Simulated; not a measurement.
Geometry relaxation of LaCo₂B₂ (part 1 of 2)

The run: geometry relaxation of LaCo₂B₂ (I4/mmm, 5 atoms in the cell). Method and program: DFT PBE, scalar-relativistic, plane waves, PAW, spin-polarised.

The structure derives from an entry of the Crystallography Open Database.

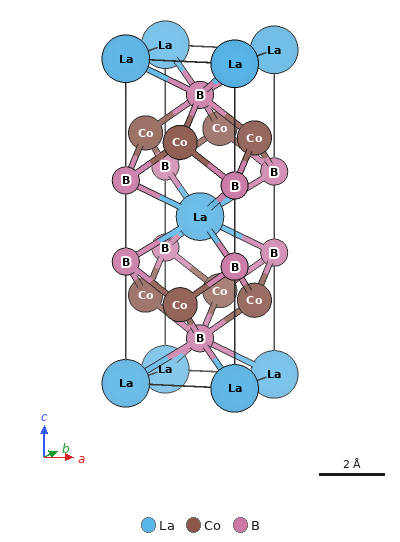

*The starting structure (ball-and-stick view of the cell 2 times as large as that of the calculation, set on its symmetry axes, seen slightly off an axis).*

Results in brief:

| quantity | value |
| --- | --- |
| outcome | converged |
| space group (tolerance 0.01 Å) | I4/mmm (139) |
| electrons treated | 51 |
| free energy | −16816.6495 eV |
| Fermi energy | 14.226 eV |
| gap on the k-point mesh | none (metallic) |
| net moment of the cell | 0.00 μB |
| integrated absolute moment | 0.00 μB |
| pressure | 0.05 GPa |
| final volume | 66.40 Å³ |
| largest force (length of the vector) at the end | 0.001 eV/Å |
| final cell | a = 5.733 Å, b = 5.733 Å, c = 5.733 Å, α = 143.46°, β = 143.46°, γ = 52.63° |
| hardware | 4 threads of Intel Xeon @ 2.50GHz (Skylake/Cascade Lake), 192 GiB of memory available, shared host |
| wall time | 64 s (CPU time 3.7 min) |
| peak memory | 0.63 GiB |

The program warns: some starting moments were not kept.

Input file:
```yaml
crystal:
  lattice:
    - [-1.8093, 1.8093, 5.1115]
    - [1.8093, -1.8093, 5.1115]
    - [1.8093, 1.8093, -5.1115]
  atoms:
    - { symbol: La, position: [0.0, 0.0, 0.0] }
    - { symbol: Co, position: [0.75, 0.25, 0.5], spin: 1.5 }
    - { symbol: Co, position: [0.25, 0.75, 0.5], spin: 1.5 }
    - { symbol: B, position: [0.375, 0.375, 0.0] }
    - { symbol: B, position: [0.625, 0.625, 0.0] }
basis:
  ecutwfc: 420
  ecutrho_ratio: 4
kpoints:
  mp_grid: { grid: [8, 8, 8] }
hamiltonian:
  xc: pbe
scf:
  occupations: { method: gaussian, width: 0.05 }
output:
  forces: true
  stress: true
  eigenvalues: true
  populations: true
magnetization:
  spin_polarized: true
relax:
  f_tol: 0.03
  max_steps: 60
  cell: { stress_tol: 0.3 }
```

Launch command:
```bash
dft run input.yaml --threads 4 --pin off --max-ram 10240MiB --backend cpu --events-out ev --progress --plain --runs-dir out
```

The program's output:
```
basis.fft_grid_basis auto: the FFT boxes are laid along the combinations [[1, 0, 1], [0, 1, 1], [0, 0, 1]] of the cell's own vectors, 3.619, 3.619 and 5.716 Å long. The dense box has 25×25×40 points. Along the cell's own vectors, as sized, it would have 40×40×40, 2.56 times as many. Of the 16 symmetry operations that the crystal satisfies within crystal.symmetry.tolerance (time reversal apart; of a slab, those that keep its plane) the dense box along the cell's own vectors carries 16, and the one as laid loses 12 of those. basis.fft_grid_basis: typed keeps the cell's own vectors: state it where this run's energies or levels are differenced outside the engine with another run's, or held beside a run that keeps those vectors.
La: projections on atomic orbitals take those of the free atom [Kr 4d10] 4f0 5s2 5p6 5d1 6s2, of charge +0.00 (hamiltonian.pseudopotentials.projection_atoms); the dataset's partial waves leave at most 1.9e-5 of an orbital's norm unspanned inside its sphere
Engine: dft, x86_64-unknown-linux-gnu
Pseudopotentials: kind: paw
Pseudopotential: La, paw, valence charge 11, recommended cutoff 420 eV (normal), La.paw
Pseudopotential: Co, paw, valence charge 17, recommended cutoff 420 eV (normal), Co.paw
Pseudopotential: B, paw, valence charge 3, recommended cutoff 420 eV (normal), B.paw
Functional definition: PBE
  parameter kappa = 0.804
  parameter beta = 0.06672455060314922
  exchange = pbe_x(kappa = kappa, mu = beta*pi^2/3)
  correlation = pbe_c(beta = beta)
Crystal: 5 atoms, lattice volume = 66.931 Å³
Basis set: ecut = 420 eV, 1317 PW (Γ), FFT grids on a1+a3, a2+a3, a3, exchange–correlation on 50×50×80 points (8 copies of the dense FFT grid, shifted against one another)
Bands: 33, of which v1, the nominal top of the filled ones, is band 26 counted from 1 (25 counted from 0)
Symmetry: 16 space group operations
Space group: I4/mmm (ITA 139), of the structure as read, at distance tolerance 4.1e-5 Å
Magnetic group: BNS 139.531 (UNI 1191), of the structure as read, at distance tolerance 4.1e-5 Å
k-points: 59 of 512
Non-local potential: La, projectors of the file, l = 0: 3, l = 1: 2, l = 2: 2, l = 3: 3
Non-local potential: Co, projectors of the file, l = 0: 3, l = 1: 2, l = 2: 3, l = 3: 1
Non-local potential: B, projectors of the file, l = 0: 2, l = 1: 2, l = 2: 1
PAW form: soft (Blöchl's): semilocal exchange-correlation on the pseudo side does not see the compensation charge
PAW one-centre angular grid: La, 590 points (default); XC on 64 Gauss nodes
PAW one-centre angular grid: Co, 590 points (default); XC on 64 Gauss nodes
PAW one-centre angular grid: B, 110 points (default); XC on 64 Gauss nodes
Initial density: superposition of atomic densities (chi_scale 0.1, normalization cell, long waves kept (reshape's long-wave potential 0.00 eV rms))
Starting moments: Σ|m| = 3 μB on 2 of 5 sites
Initial wavefunctions: pseudopotential atomic-orbital guess
Functional: x = pbe(κ = 0.804, μ = 0.2195149727645171), c = pbe(β = 0.06672455060314922)
SCF iter   1: F=—  HF=-16821.334633 eV  |F-HF|=—  |Δ(HF+E_count)|=         —  Δρ=1.45e-1 (↑1.44e-1 ↓1.45e-1)  dr2=4.98e1  dr2_m=5.97e-2  M=2.566 μB ∫|m|=3.055 μB  β_m=0.30  ethr=3.10e-3  ⟨swp⟩=3.8  Hψ=14798  notcnv=0
Mixer restart at iter 1: flushing history
preconditioner: auto → Kerker (q_TF=auto, 2.607 Å⁻¹)  [metal: Δε(μ)=0.007 eV  Ē_g=7.244 eV  σ=0.050 eV  W_gap=0.08  n_scr=24 (ndim 8)  ℏωp=26.1 eV  f_vac=0.000  D(μ)=7.13/eV (n_scr^D=102)]
spin=Collinear: Kerker preconditioning applied to the charge; magnetization (m = ρ↑ − ρ↓) channel mixes plain (no charge-response kernel on spin).
SCF iter   2: F=—  HF=-16812.706829 eV  |F-HF|=—  |Δ(HF+E_count)|=    8.63e0  Δρ=2.19e-2 (↑2.19e-2 ↓1.88e-2)  dr2=1.87e0  dr2_m=3.52e-2  M=2.506 μB ∫|m|=2.997 μB  β_m=0.30  ethr=3.10e-3  ⟨swp⟩=4.0  Hψ=10556  notcnv=0  defer=285
SCF iter   3: F=—  HF=-16812.873068 eV  |F-HF|=—  |Δ(HF+E_count)|=   1.66e-1  Δρ=1.67e-2 (↑1.46e-2 ↓1.67e-2)  dr2=6.86e-1  dr2_m=2.36e-2  M=2.321 μB ∫|m|=2.878 μB  β_m=0.51  ethr=3.10e-3  ⟨swp⟩=3.1  Hψ=6743  notcnv=0  defer=273
SCF iter   4: F=—  HF=-16814.027028 eV  |F-HF|=—  |Δ(HF+E_count)|=    1.15e0  Δρ=3.73e-2 (↑7.10e-3 ↓3.73e-2)  dr2=8.10e-1  dr2_m=1.82e-1  M=1.780 μB ∫|m|=2.509 μB  β_m=0.27  ethr=1.34e-3  ⟨swp⟩=2.6  Hψ=6452  notcnv=0  defer=275
SCF iter   5: F=—  HF=-16814.665885 eV  |F-HF|=—  |Δ(HF+E_count)|=   6.39e-1  Δρ=1.75e-2 (↑1.75e-2 ↓1.31e-2)  dr2=3.15e-2  dr2_m=1.36e-1  M=1.523 μB ∫|m|=2.261 μB  β_m=0.45  ethr=1.34e-3  ⟨swp⟩=3.0  Hψ=6344  notcnv=0  defer=273
SCF iter   6: F=—  HF=-16815.135026 eV  |F-HF|=—  |Δ(HF+E_count)|=         —  Δρ=3.44e-2 (↑3.44e-2 ↓3.09e-2)  dr2=1.52e-2  dr2_m=6.51e-1  M=0.518 μB ∫|m|=1.069 μB  β_m=0.71  ethr=6.17e-5  ⟨swp⟩=3.1  Hψ=8797  notcnv=0  defer=283
Mixer restart at iter 6: flushing history
SCF iter   7: F=—  HF=-16815.148913 eV  |F-HF|=—  |Δ(HF+E_count)|=   1.39e-2  Δρ=3.01e-2 (↑1.09e-2 ↓3.01e-2)  dr2=1.93e-1  dr2_m=2.55e-1  M=0.362 μB ∫|m|=0.767 μB  β_m=0.85  ethr=2.97e-5  ⟨swp⟩=2.2  Hψ=7490  notcnv=0  defer=282
SCF iter   8: F=—  HF=-16815.238991 eV  |F-HF|=—  |Δ(HF+E_count)|=   9.01e-2  Δρ=2.26e-2 (↑2.26e-2 ↓3.59e-3)  dr2=1.79e-1  dr2_m=7.22e-2  M=0.258 μB ∫|m|=0.559 μB  β_m=0.92  ethr=2.97e-5  ⟨swp⟩=3.6  Hψ=10201  notcnv=0  defer=255
SCF iter   9: F=—  HF=-16815.190383 eV  |F-HF|=—  |Δ(HF+E_count)|=   4.86e-2  Δρ=5.09e-3 (↑1.33e-3 ↓5.09e-3)  dr2=1.01e-2  dr2_m=6.14e-3  M=0.129 μB ∫|m|=0.262 μB  β_m=0.83  ethr=2.97e-5  ⟨swp⟩=2.6  Hψ=9126  notcnv=0  defer=302
SCF iter  10: F=—  HF=-16815.185087 eV  |F-HF|=—  |Δ(HF+E_count)|=   5.30e-3  Δρ=4.41e-3 (↑4.41e-3 ↓3.33e-3)  dr2=2.78e-2  dr2_m=2.42e-4  M=0.112 μB ∫|m|=0.202 μB  β_m=0.91  ethr=1.99e-5  ⟨swp⟩=2.1  Hψ=7865  notcnv=0  defer=295
SCF iter  11: F=—  HF=-16815.188976 eV  |F-HF|=—  |Δ(HF+E_count)|=   3.89e-3  Δρ=2.80e-3 (↑2.80e-3 ↓1.85e-3)  dr2=1.02e-2  dr2_m=1.89e-4  M=0.113 μB ∫|m|=0.191 μB  β_m=0.89  ethr=1.99e-5  ⟨swp⟩=2.0  Hψ=5628  notcnv=0  defer=297
SCF iter  12: F=—  HF=-16815.189732 eV  |F-HF|=—  |Δ(HF+E_count)|=   7.56e-4  Δρ=1.12e-3 (↑1.12e-3 ↓3.96e-4)  dr2=8.05e-4  dr2_m=1.75e-4  M=0.105 μB ∫|m|=0.176 μB  β_m=0.95  ethr=1.99e-5  ⟨swp⟩=2.0  Hψ=5482  notcnv=0  defer=298
SCF iter  13: F=—  HF=-16815.189830 eV  |F-HF|=—  |Δ(HF+E_count)|=   9.77e-5  Δρ=4.11e-4 (↑4.11e-4 ↓3.02e-4)  dr2=2.43e-5  dr2_m=7.54e-5  M=0.090 μB ∫|m|=0.150 μB  β_m=0.97  ethr=1.58e-6  ⟨swp⟩=2.0  Hψ=5617  notcnv=0  defer=298
SCF iter  14: F=—  HF=-16815.189845 eV  |F-HF|=—  |Δ(HF+E_count)|=   1.55e-5  Δρ=2.98e-4 (↑2.98e-4 ↓6.70e-5)  dr2=3.76e-5  dr2_m=1.79e-5  M=0.074 μB ∫|m|=0.121 μB  β_m=0.99  ethr=4.76e-8  ⟨swp⟩=2.0  Hψ=6589  notcnv=0  defer=298
SCF iter  15: F=—  HF=-16815.189858 eV  |F-HF|=—  |Δ(HF+E_count)|=   1.30e-5  Δρ=1.02e-4 (↑1.02e-4 ↓9.78e-5)  dr2=1.46e-7  dr2_m=6.07e-6  M=0.056 μB ∫|m|=0.092 μB  β_m=0.99  ethr=4.76e-8  ⟨swp⟩=2.1  Hψ=6301  notcnv=0  defer=298
SCF iter  16: F=—  HF=-16815.189863 eV  |F-HF|=—  |Δ(HF+E_count)|=   4.95e-6  Δρ=7.36e-5 (↑5.61e-5 ↓7.36e-5)  dr2=1.90e-7  dr2_m=2.56e-6  M=0.043 μB ∫|m|=0.071 μB  β_m=1.00  ethr=2.87e-10  ⟨swp⟩=3.1  Hψ=10013  notcnv=0  defer=298
SCF iter  17: F=—  HF=-16815.189866 eV  |F-HF|=—  |Δ(HF+E_count)|=   3.07e-6  Δρ=2.50e-5 (↑2.50e-5 ↓1.61e-5)  dr2=9.27e-8  dr2_m=1.77e-7  M=0.024 μB ∫|m|=0.039 μB  β_m=1.00  ethr=2.87e-10  ⟨swp⟩=3.5  Hψ=10337  notcnv=0  defer=297
SCF iter  18: F=—  HF=-16815.189867 eV  |F-HF|=—  |Δ(HF+E_count)|=   5.86e-7  Δρ=1.76e-5 (↑1.45e-5 ↓1.76e-5)  dr2=5.82e-8  dr2_m=1.09e-7  M=0.015 μB ∫|m|=0.024 μB  β_m=0.35  ethr=1.82e-10  ⟨swp⟩=3.0  Hψ=9712  notcnv=0  defer=297
SCF iter  19: F=—  HF=-16815.189867 eV  |F-HF|=—  |Δ(HF+E_count)|=   1.14e-7  Δρ=1.98e-5 (↑1.98e-5 ↓9.38e-6)  dr2=1.15e-7  dr2_m=7.51e-8  M=0.007 μB ∫|m|=0.012 μB  β_m=0.72  ethr=1.14e-10  ⟨swp⟩=3.0  Hψ=9818  notcnv=0  defer=297
SCF iter  20: F=—  HF=-16815.189867 eV  |F-HF|=—  |Δ(HF+E_count)|=   2.65e-7  Δρ=2.31e-5 (↑2.31e-5 ↓2.27e-5)  dr2=5.19e-7  dr2_m=3.11e-9  M=-0.009 μB ∫|m|=0.014 μB  β_m=0.91  ethr=1.14e-10  ⟨swp⟩=4.0  Hψ=11296  notcnv=0  defer=297  recentre
SCF iter  21: F=-16815.189867 eV  HF=-16815.189867 eV  |F-HF|=1.78e-9  |Δ(HF+E_count)|=   3.18e-7  Δρ=5.45e-6 (↑3.38e-6 ↓5.45e-6)  dr2=1.84e-8  dr2_m=2.71e-9  M=-0.010 μB ∫|m|=0.016 μB  β_m=0.89  ethr=1.14e-10  ⟨swp⟩=2.2  Hψ=7041  notcnv=0  defer=297
SCF iter  22: F=-16815.189867 eV  HF=-16815.189867 eV  |F-HF|=1.37e-8  |Δ(HF+E_count)|=   1.50e-8  Δρ=6.10e-6 (↑6.10e-6 ↓4.61e-6)  dr2=1.20e-8  dr2_m=5.72e-9  M=-0.008 μB ∫|m|=0.013 μB  β_m=0.94  ethr=3.61e-11  ⟨swp⟩=2.9  Hψ=8520  notcnv=0  defer=297
SCF iter  23: F=-16815.189867 eV  HF=-16815.189867 eV  |F-HF|=4.12e-9  |Δ(HF+E_count)|=   4.72e-8  Δρ=4.88e-6 (↑4.88e-6 ↓3.04e-6)  dr2=1.26e-8  dr2_m=1.42e-9  M=-0.004 μB ∫|m|=0.007 μB  β_m=0.97  ethr=2.34e-11  ⟨swp⟩=3.1  Hψ=9800  notcnv=0  defer=297
SCF iter  24: F=-16815.189867 eV  HF=-16815.189867 eV  |F-HF|=5.68e-10  |Δ(HF+E_count)|=   1.78e-8  Δρ=1.45e-6 (↑1.45e-6 ↓8.66e-7)  dr2=7.14e-10  dr2_m=2.22e-10  M=-0.003 μB ∫|m|=0.004 μB  β_m=0.99  ethr=2.34e-11  ⟨swp⟩=3.0  Hψ=8643  notcnv=0  defer=297
SCF iter  25: F=-16815.189867 eV  HF=-16815.189867 eV  |F-HF|=1.18e-9  |Δ(HF+E_count)|=   3.89e-9  Δρ=1.01e-6 (↑1.01e-6 ↓6.68e-7)  dr2=1.30e-9  dr2_m=2.09e-11  M=-0.002 μB ∫|m|=0.003 μB  ethr=1.40e-12  ⟨swp⟩=7.8  Hψ=18342  notcnv=0
at 1 of the mixer's solves, the last at iteration 20, it left a direction of its history that read negative out of its fit and stepped the other way along it
SCF 1 converged in 25 iterations: F = -16815.189867 eV  dr2 = 1.30e-9
  greatest PAW one-centre occupation: 1.000 electrons in one spin orbital (limit 2), on the Co atom at site 2 (counted from 0), in its partial waves of l = 0
relax step   1: F+E_penalty+E_count = -16815.18986703 eV  Δ(F+E_penalty+E_count) = +0.000e0 eV  max|allowed force component| = 2.683e0 eV/Å  Δτ_max = 0.0000 Å  P = -10.519 GPa  Ω = 66.931 Å³  (25 SCF iters, dr2 threshold 1.00e-7 eV, accepted)
Crystal: 5 atoms, lattice volume = 65.579 Å³
Basis set: ecut = 420 eV, 1293 PW (Γ), FFT grids on a1+a3, a2+a3, a3, exchange–correlation on 50×50×80 points (8 copies of the dense FFT grid, shifted against one another)
Initial density: handed on by an earlier stage of this run
Starting moments: Σ|m| = 3 μB on 2 of 5 sites; this step starts from the density that it was given
Initial wavefunctions: those handed on with the density
iter 1 solved again at ethr=4.33e-4 eV; its pass at ethr=3.10e-3 eV (dr2=2.21e-1 eV) is discarded
SCF iter   1: F=—  HF=-16816.053888 eV  |F-HF|=—  |Δ(HF+E_count)|=         —  Δρ=9.21e-3 (↑6.91e-3 ↓9.21e-3)  dr2=2.21e-1  dr2_m=9.24e-3  M=0.014 μB ∫|m|=0.022 μB  β_m=0.30  ethr=4.33e-4  ⟨swp⟩=1.6  Hψ=26384  notcnv=0
preconditioner: auto → Kerker (q_TF=auto, 2.616 Å⁻¹)  [metal: Δε(μ)=0.029 eV  Ē_g=7.305 eV  σ=0.050 eV  W_gap=0.31  n_scr=24 (ndim 8)  ℏωp=26.3 eV  f_vac=0.000  D(μ)=1.74/eV (n_scr^D=10)]
spin=Collinear: Kerker preconditioning applied to the charge; magnetization (m = ρ↑ − ρ↓) channel mixes plain (no charge-response kernel on spin).
SCF iter   2: F=—  HF=-16816.031021 eV  |F-HF|=—  |Δ(HF+E_count)|=   2.29e-2  Δρ=6.89e-3 (↑4.61e-3 ↓6.89e-3)  dr2=1.81e-1  dr2_m=4.96e-3  M=0.010 μB ∫|m|=0.017 μB  β_m=0.55  ethr=4.33e-4  ⟨swp⟩=2.1  Hψ=5784  notcnv=0
SCF iter   3: F=—  HF=-16816.037232 eV  |F-HF|=—  |Δ(HF+E_count)|=   6.21e-3  Δρ=3.72e-3 (↑2.94e-3 ↓3.72e-3)  dr2=8.92e-2  dr2_m=1.19e-3  M=0.005 μB ∫|m|=0.009 μB  β_m=0.78  ethr=3.54e-4  ⟨swp⟩=3.2  Hψ=6513  notcnv=0
SCF iter   4: F=—  HF=-16816.013189 eV  |F-HF|=—  |Δ(HF+E_count)|=   2.40e-2  Δρ=1.37e-3 (↑1.19e-3 ↓1.37e-3)  dr2=5.51e-3  dr2_m=6.50e-5  M=-0.001 μB ∫|m|=0.001 μB  β_m=0.77  ethr=1.75e-4  ⟨swp⟩=3.4  Hψ=7359  notcnv=0
SCF iter   5: F=—  HF=-16816.012888 eV  |F-HF|=—  |Δ(HF+E_count)|=   3.01e-4  Δρ=2.66e-3 (↑2.61e-3 ↓2.66e-3)  dr2=1.25e-2  dr2_m=6.14e-6  M=-0.000 μB ∫|m|=0.001 μB  β_m=0.77  ethr=1.08e-5  ⟨swp⟩=2.1  Hψ=7975  notcnv=0  defer=234
SCF iter   6: F=—  HF=-16816.015222 eV  |F-HF|=—  |Δ(HF+E_count)|=   2.33e-3  Δρ=4.21e-4 (↑4.13e-4 ↓4.21e-4)  dr2=2.60e-4  dr2_m=8.28e-7  M=-0.000 μB ∫|m|=0.000 μB  β_m=0.86  ethr=1.08e-5  ⟨swp⟩=2.1  Hψ=6552  notcnv=0  defer=287
SCF iter   7: F=—  HF=-16816.015264 eV  |F-HF|=—  |Δ(HF+E_count)|=   4.19e-5  Δρ=1.03e-4 (↑1.03e-4 ↓1.03e-4)  dr2=1.62e-5  dr2_m=1.46e-8  M=-0.000 μB ∫|m|=0.000 μB  β_m=0.93  ethr=5.09e-7  ⟨swp⟩=2.1  Hψ=6641  notcnv=0  defer=266
SCF iter   8: F=—  HF=-16816.015263 eV  |F-HF|=—  |Δ(HF+E_count)|=   3.73e-7  Δρ=5.47e-5 (↑5.45e-5 ↓5.47e-5)  dr2=5.82e-6  dr2_m=2.58e-10  M=-0.000 μB ∫|m|=0.000 μB  β_m=0.96  ethr=3.17e-8  ⟨swp⟩=2.0  Hψ=6817  notcnv=0  defer=254
SCF iter   9: F=—  HF=-16816.015263 eV  |F-HF|=—  |Δ(HF+E_count)|=   2.04e-7  Δρ=1.16e-5 (↑1.15e-5 ↓1.16e-5)  dr2=3.77e-7  dr2_m=5.91e-11  M=-0.000 μB ∫|m|=0.000 μB  β_m=0.98  ethr=1.14e-8  ⟨swp⟩=2.0  Hψ=5120  notcnv=0  defer=262
SCF iter  10: F=-16816.015263 eV  HF=-16816.015263 eV  |F-HF|=3.46e-7  |Δ(HF+E_count)|=   4.14e-8  Δρ=1.28e-5 (↑1.28e-5 ↓1.28e-5)  dr2=3.86e-7  dr2_m=4.39e-12  M=0.000 μB ∫|m|=0.000 μB  ethr=7.39e-10  ⟨swp⟩=8.1  Hψ=17153  notcnv=0
the search or the solves at the SCF's close seem to have found levels that the self-consistency loop had missed (the run counts 2). By its estimate they hold under 1e-12 electrons; where the run keeps them, the occupations were computed again with them
the starting moments were not kept: the SCF closed with an absolute magnetisation of 1.2e-6 μB, where they sum to 3 μB in size (2 sites). That is at most 0.1 of that sum. Measured as dr2_m measures the in/out step, that magnetisation stands 1.1e-12 eV from none, at or under the dr2_threshold of 5.0e-7 eV: it is no larger than a step whose dr2_m would equal this threshold.
SCF 2 converged in 10 iterations: F = -16816.015263 eV  dr2 = 3.86e-7
[... from here on the iterations of each SCF are left out, up to the last one ...]
relax step   2: F+E_penalty+E_count = -16816.01526273 eV  Δ(F+E_penalty+E_count) = -8.254e-1 eV  max|allowed force component| = 1.905e0 eV/Å  Δτ_max = 0.1552 Å  P = -6.478 GPa  Ω = 65.579 Å³  energy of the carried Pulay correction = +9.351e-4 eV  (10 SCF iters, dr2 threshold 5.00e-7 eV, accepted)
Crystal: 5 atoms, lattice volume = 64.794 Å³
Basis set: ecut = 420 eV, 1277 PW (Γ), FFT grids on a1+a3, a2+a3, a3, exchange–correlation on 50×50×80 points (8 copies of the dense FFT grid, shifted against one another)
preconditioner: auto → Kerker (q_TF=auto, 2.622 Å⁻¹)  [metal: Δε(μ)=0.003 eV  Ē_g=7.465 eV  σ=0.050 eV  W_gap=0.03  n_scr=24 (ndim 8)  ℏωp=26.5 eV  f_vac=0.000  D(μ)=2.08/eV (n_scr^D=10)]
spin=Collinear: Kerker preconditioning applied to the charge; magnetization (m = ρ↑ − ρ↓) channel mixes plain (no charge-response kernel on spin).
the starting moments were not kept: the SCF closed with an absolute magnetisation of 4.6e-7 μB, where they sum to 3 μB in size (2 sites). That is at most 0.1 of that sum. Measured as dr2_m measures the in/out step, that magnetisation stands 5.3e-14 eV from none, at or under the dr2_threshold of 5.0e-7 eV: it is no larger than a step whose dr2_m would equal this threshold.
SCF 3 converged in 10 iterations: F = -16816.531145 eV  dr2 = 3.99e-8
relax step   3: F+E_penalty+E_count = -16816.53114492 eV  Δ(F+E_penalty+E_count) = -5.159e-1 eV  max|allowed force component| = 5.171e-1 eV/Å  Δτ_max = 0.1948 Å  P = +0.168 GPa  Ω = 64.794 Å³  energy of the carried Pulay correction = +1.487e-3 eV  (10 SCF iters, dr2 threshold 5.00e-7 eV, accepted)
Crystal: 5 atoms, lattice volume = 66.910 Å³
Basis set: ecut = 420 eV, 1301 PW (Γ), FFT grids on a1+a3, a2+a3, a3, exchange–correlation on 50×50×80 points (8 copies of the dense FFT grid, shifted against one another)
preconditioner: auto → Kerker (q_TF=auto, 2.608 Å⁻¹)  [metal: Δε(μ)=0.005 eV  Ē_g=7.318 eV  σ=0.050 eV  W_gap=0.06  n_scr=24 (ndim 8)  ℏωp=26.1 eV  f_vac=0.000  D(μ)=2.58/eV (n_scr^D=24)]
spin=Collinear: Kerker preconditioning applied to the charge; magnetization (m = ρ↑ − ρ↓) channel mixes plain (no charge-response kernel on spin).
the search or the solves at the SCF's close seem to have found levels that the self-consistency loop had missed (the run counts 4). By its estimate they hold under 1e-12 electrons; where the run keeps them, the occupations were computed again with them
the starting moments were not kept: the SCF closed with an absolute magnetisation of 7.4e-6 μB, where they sum to 3 μB in size (2 sites). That is at most 0.1 of that sum. Measured as dr2_m measures the in/out step, that magnetisation stands 2.7e-11 eV from none, at or under the dr2_threshold of 5.0e-7 eV: it is no larger than a step whose dr2_m would equal this threshold.
SCF 4 converged in 10 iterations: F = -16816.626529 eV  dr2 = 2.61e-9
```
